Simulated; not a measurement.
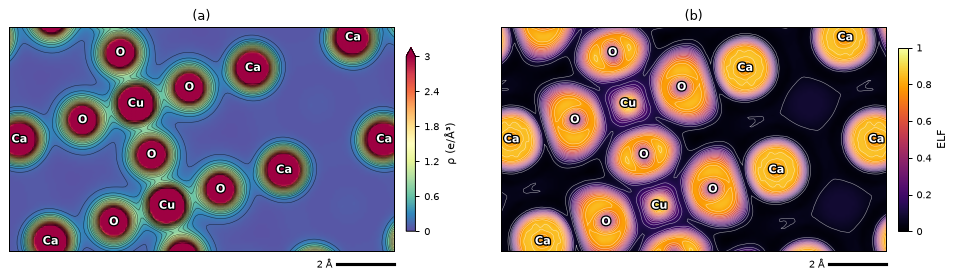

Figure 1: Ca₂CuO₃. (a) valence pseudo-density; (b) ELF on the (010) plane of the cell of the magnetic structure.

Space group Immm; not relaxed (largest force 0.4 eV/Å); computed pressure about 3 GPa in this cell; Hubbard U of 4 eV on Cu d only; spin-polarised.

All numbers below come from an electronic-structure code, DFT PBE+U, scalar-relativistic, plane waves, PAW.

In a PAW calculation such maps are meaningful between the atoms, not at the nuclei.

### Read the bonding off the picture.

The section cuts through Ca, Cu and O sites.
Cu–O (1.88 Å): the density is about 0.78 e/Å³ at the midpoint; the ELF peaks at about 0.80 in the valence shell of O, 0.6 Å from its nucleus, and is about 0.20 at the midpoint: no localised pair shows between them.
Ca–O (2.33 Å): the density is about 0.28 e/Å³ at the midpoint; the ELF peaks at about 0.80 in the valence shell of O, 0.6 Å from its nucleus, and drops to about 0.05 between the two atoms: a closed-shell, largely ionic contact.
Cu–O (1.97 Å): ρ at the midpoint is about 0.62 e/Å³; the ELF peaks at about 0.80 in the valence shell of O, 0.6 Å from its nucleus, and is about 0.20 at the midpoint: no localised pair shows between them.
Between the atoms the lowest density in this plane is 0.03 e/Å³.
The features right at Ca and Cu lie inside the PAW spheres, where the map follows smoothed inner orbitals and isn't to be read closely.

### Does the calculation make it a metal, or give it a gap?

It is gapped, with a Kohn–Sham gap of 1.1 eV on the k-point mesh (the band edges may lie off the mesh, which would make the gap smaller).

The PBE+U single point behind this (12 atoms in its input) took 49 s of wall time on 4 threads of Arm Neoverse V1, with a peak memory of 1.5 GiB. Command: `dft run input.yaml --threads 4 --pin off --max-ram 8192MiB --backend cpu --events-out ev --progress --plain --runs-dir out`. The host was shared, and the program was a development build.
